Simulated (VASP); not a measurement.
# Band structure of AgCl

AgCl in the cubic space group Pm3̄m; a = 3.434 Å. The bands below were computed with LDA in VASP (12 × 12 × 12 k-points). Zero is the top of the valence band.

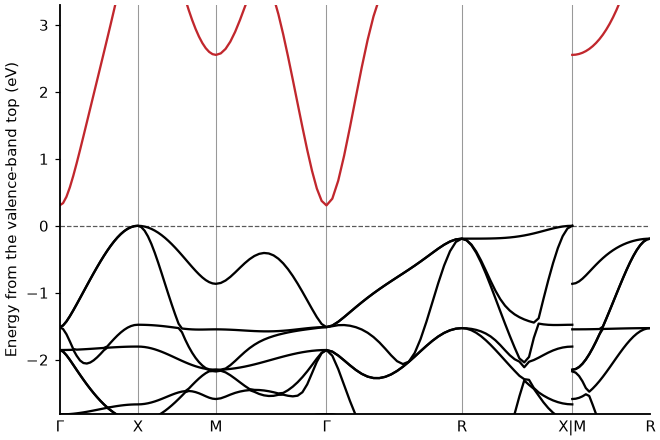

Along this path the valence-band top lies at X and the conduction-band bottom at Γ. That makes an indirect gap of 0.30 eV. Vertical transitions start at 1.82 eV, at Γ. LDA as a rule gives too small a gap, so the measured one is probably larger. Spin–orbit coupling isn't included. AgCl normally takes another structure (Fm3̄m).

| point | highest filled (eV) | lowest empty (eV) | difference (eV) |
| --- | --- | --- | --- |
| Γ | −1.51 | 0.30 | 1.82 |
| X | 0.00 | 4.63 | 4.63 |
| M | −0.87 | 2.55 | 3.42 |
| R | −0.19 | 4.53 | 4.72 |

Some of these levels lie outside the frame of the plot.

The run (VASP, SCF and bands, LDA, AgCl, 2 atoms, k-mesh 12×12×12, cutoff 400 eV) took 17 s on 4 MPI ranks of Intel Xeon Platinum 8488C (Sapphire Rapids), shared host.
